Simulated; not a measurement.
# The gap of Li₂HfF₆ as spectra show it

Li₂HfF₆ in the trigonal space group P3̄1m, with a = 4.975 Å and c = 4.645 Å. Computed with PBEsol (a plane-wave cutoff of 420 eV and 6 × 6 × 6 k-points); the density of states was taken on 12 × 12 × 10 k-points. Each shell's density of states is weighted with its atomic cross section and its angular factor (unpolarised light, analyser at 60°) and broadened (Gaussian of 0.15 eV, Lorentzian of 0.2 eV). The inverse spectrum is the broadened density of empty states without matrix elements.

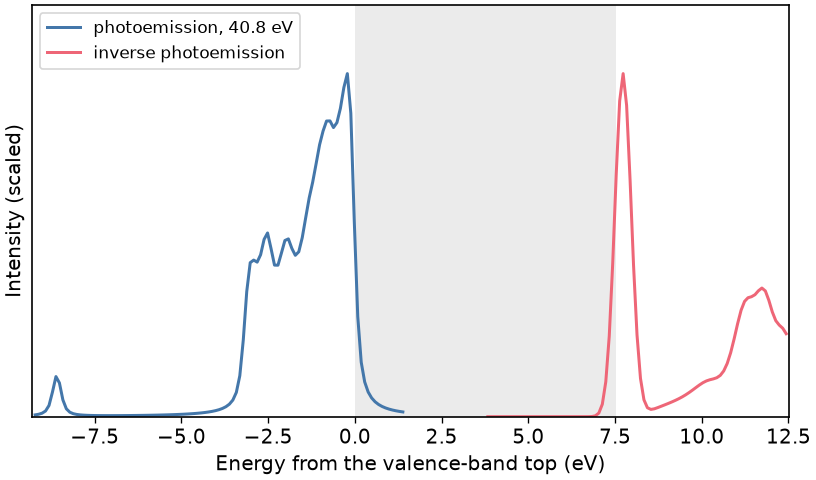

The levels leave a gap of 7.5 eV (shaded). Read at a tenth of each curve's maximum in the plot, the two spectra stand 6.9 eV apart: broadening carries the photoemission edge 0.3 eV into the gap and broadening carries the inverse edge 0.3 eV into the gap. By the density of states the highest filled states are nearly all F 2p (98 %); the lowest empty ones are mainly Hf 5d (78 %) with F 2p (15 %).

PBEsol puts filled localised shells such as Hf 4f too high; measured ones lie deeper as a rule. PBEsol as a rule gives too small a gap. Spin–orbit coupling is left out; it splits the Hf 4f level in two, over 1 eV apart. PBEsol also puts this level too high.

Measured cost: 35 s on 2 threads of Arm Neoverse V1, shared host (SCF, bands and DOS, PBEsol, Li2HfF6, 9 atoms, k-mesh 6×6×6, cutoff 420 eV, dense mesh 12×12×10).
